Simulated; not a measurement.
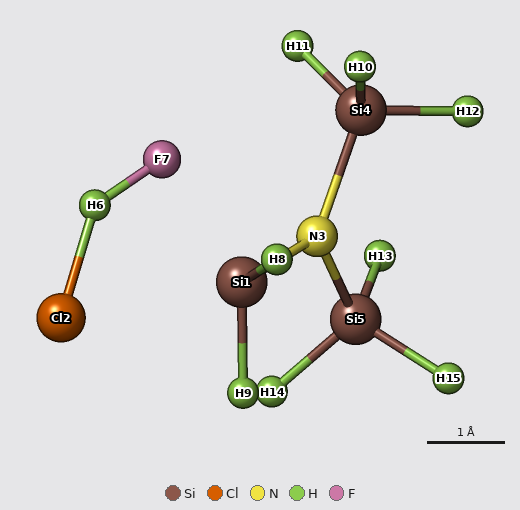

*The input geometry (ball-and-stick view, seen at a tilt; atoms are numbered from 1 in the order of the input).*

Bond lengths as drawn: Cl–H 1.57 Å, F–H 1.11 Å, H–Si 1.47 to 1.49 Å and N–Si 1.72 to 1.75 Å.

**Single-point calculation, with input and output: Si₃NH₉ClF**

The run: single-point calculation of Si₃NH₉ClF. Method and program: RKS PBE0-D4/def2-TZVPP.

The geometry is a transition state. The reaction was set up to form Si1–F7 and Cl2–H6 and to break Si1–Cl2 and H6–F7 (atoms counted from 1 in the order of the input); sticks are drawn by distance alone. The geometry comes from this level: PBE0-D4/def2-TZVP.

## What the program printed
```
Functional definition: PBE0
  name "PBE0"
  cite "Adamo & Barone, J. Chem. Phys. 110, 6158 (1999) doi:10.1063/1.478522"
  cite "Perdew, Burke & Ernzerhof, Phys. Rev. Lett. 77, 3865 (1996) doi:10.1103/PhysRevLett.77.3865"
  parent pbe
  parameter a = 0.25
  parameter kappa = 0.804
  parameter beta = 0.06672455060314922
  exchange = (1 - a)*pbe_x(kappa = kappa, mu = beta*pi^2/3) + a*exact_x
  correlation = pbe_c(beta = beta)
2040 factors; their error is unknown
mean field evaluation 1: about -40488.5277 eV, gradient 6.3e1 eV
mean field evaluation 2: about -40472.7786 eV, gradient 1.0e2 eV
mean field evaluation 4: about -40495.5504 eV, gradient 5.4e0 eV
mean field evaluation 8: about -40495.5947 eV, gradient 1.2e-1 eV
mean field evaluation 16: about -40495.6867 eV, gradient 1.1e-4 eV
mean field -40495.68666802 eV, -1488.1890360875 hartree, gradient 2.9e-5 eV, S^2 0.000000; 0 other end points of the search recorded, 0 dependent functions left out
reference -40495.68670946 eV, -1488.1890376102 hartree; 42, 42 occupied and 314, 314 virtual orbitals, 2040 factors
Total energy: -40496.07884638 eV, -1488.2034483762 hartree
```

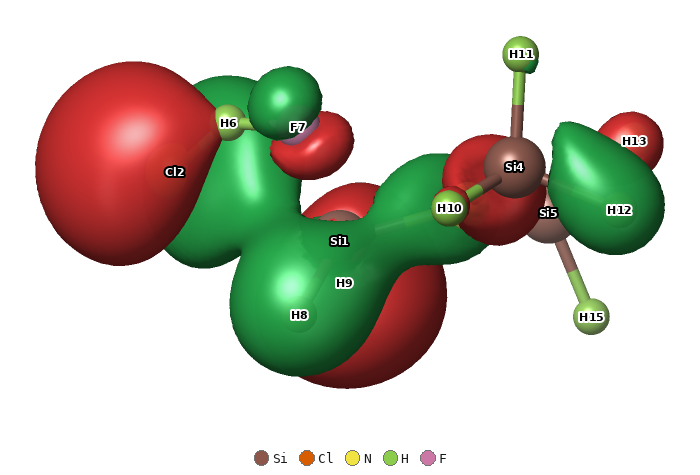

*One frontier orbital at ±0.06 Å⁻³ᐟ² (green and red are the two phases), seen from the side.*

The HOMO−1, at −8.85 eV. Its weight (Hirshfeld) is mainly on Cl2 (45 %), H9 (20 %) and Si1 (15 %).

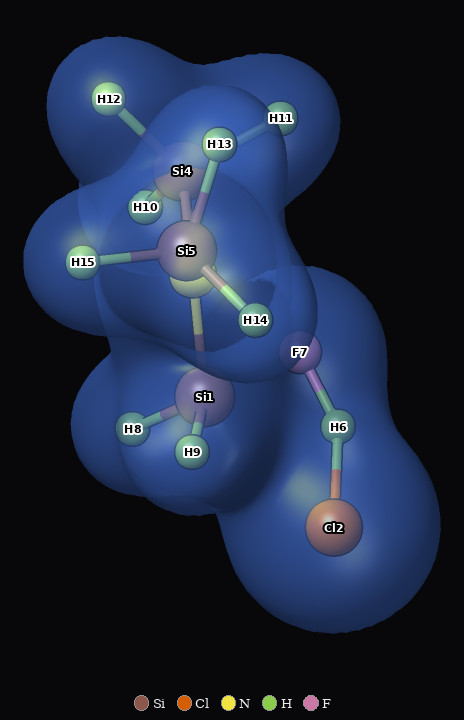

*Isosurface of the electron density at 0.1 e/Å³ (blue), seen at an oblique angle.*

At this value the surface is in one piece. On the grid the lowest density along these lines, outside the cores, is 0.44 e/Å³ (Si···F, 1.92 Å), 0.96 e/Å³ (Si–N, 1.72 Å), 1.4 e/Å³ (F–H, 1.11 Å) and 0.87 e/Å³ (Si–H, 1.47 Å).

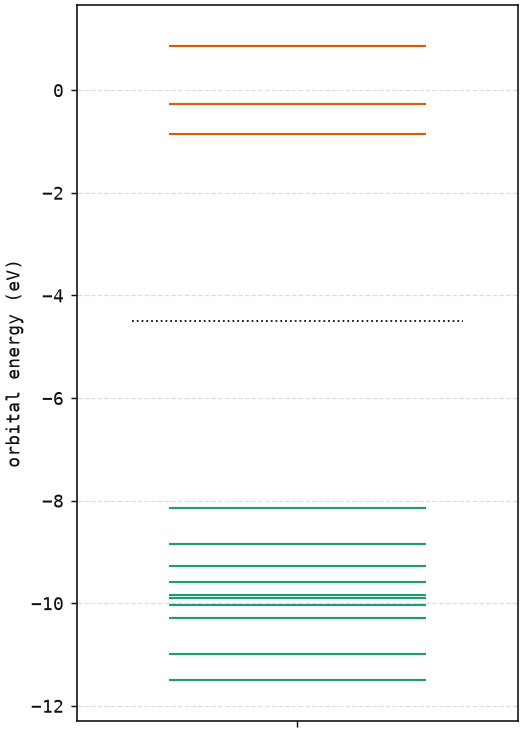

*Orbital energies near the frontier; the dotted line parts filled from empty levels, and levels within 0.02 eV of each other stand side by side.*

Highest filled −8.15 eV, lowest empty −0.85 eV, 7.30 eV apart.

This output came from the following input.

## Input
```yaml
crystal:
  periodic: [false, false, false]
  atoms:
    - {symbol: Si, position_ang: [0.643587, 1.131141, 0.483585]}
    - {symbol: Cl, position_ang: [3.008049, 1.645416, 0.971435]}
    - {symbol: N, position_ang: [-0.342370, -0.092417, -0.207413]}
    - {symbol: Si, position_ang: [-1.195643, -1.283514, 0.747216]}
    - {symbol: Si, position_ang: [-0.557667, -0.137282, -1.940122]}
    - {symbol: H, position_ang: [2.335276, 0.406170, 1.654204]}
    - {symbol: F, position_ang: [1.386856, -0.167715, 1.680213]}
    - {symbol: H, position_ang: [0.046533, 1.890789, 1.592776]}
    - {symbol: H, position_ang: [0.905061, 1.969665, -0.708673]}
    - {symbol: H, position_ang: [-1.377317, -0.756123, 2.121831]}
    - {symbol: H, position_ang: [-0.467127, -2.576049, 0.797754]}
    - {symbol: H, position_ang: [-2.524590, -1.510609, 0.122323]}
    - {symbol: H, position_ang: [-0.932958, -1.529456, -2.303620]}
    - {symbol: H, position_ang: [0.709229, 0.231798, -2.618857]}
    - {symbol: H, position_ang: [-1.636918, 0.778186, -2.392652]}
basis:
  gaussian: {orbitals: def2-TZVPP}
hamiltonian: {xc: pbe0, dispersion: d4}
output: {orbitals: {seedname: orbitals}}
```

Run as:
```bash
dft run in.yaml --threads 4 --pin off --events-out ev --progress --plain --max-ram 66560MiB --backend cuda --devices 0, --max-vram 37GiB
```

## Key numbers

| quantity | value |
| --- | --- |
| outcome | converged |
| total energy | −40496.0788 eV |
| mean-field energy | −40495.6867 eV |
| dispersion energy | −0.3921 eV |
| SCF solution under orbital rotations | stable |
| HOMO | −8.15 eV |
| LUMO | −0.85 eV |
| hardware | 4 CPU threads and a GPU, shared host |
| wall time | 11 s (CPU time 4.6 s; the host was busy) |
| peak memory | 0.86 GiB |

Hardware used: one NVIDIA H100 GPU, with 4 threads of AMD EPYC 7R13. The machine and GPU were shared with other jobs. The program was a development build.
